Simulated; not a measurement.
# Ta: Eliashberg function

Ta (space group Im3̄m, No. 229), a = 3.320 Å. Computed with PBE: phonons by linear response on 4 × 4 × 4 wavevectors.

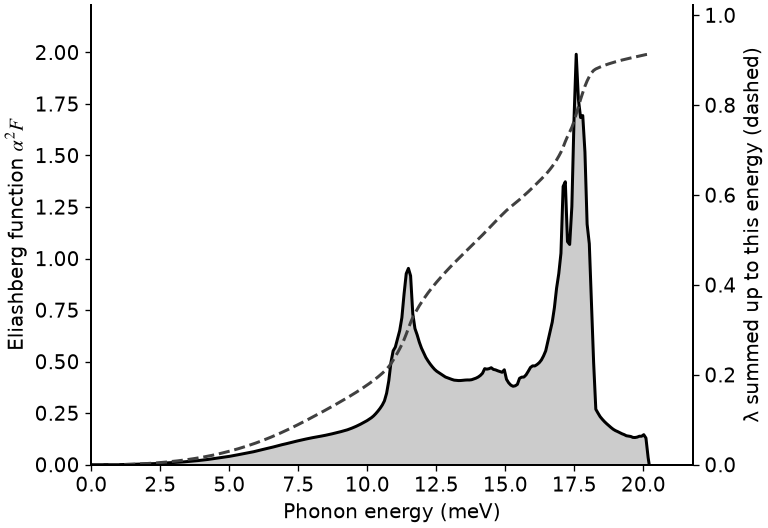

α²F counts the phonons at each energy, weighted by how strongly they scatter electrons at the Fermi level; λ is twice the integral of α²F(ω)/ω. The dashed line ends at λ = 0.91. Phonons under 13.3 meV supply half of it. The logarithmic mean of the phonon energies, weighted by the coupling, is 12.4 meV. With μ* = 0.1 for the Coulomb repulsion the Allen–Dynes formula turns these numbers into a superconducting transition near 9.0 K, an estimate that depends strongly on λ and μ*. The measured transition lies at 4.47 K.

Spin–orbit coupling is left out; with Ta in the crystal it can change these values noticeably.

Cost of the run (DFPT phonons and electron-phonon coupling, PBE, Ta, 1 atom, k-mesh 12×12×12, cutoff 680.3 eV, q-mesh 4×4×4): 2.2 min of wall time on 4 threads of Arm Neoverse V1, shared host.
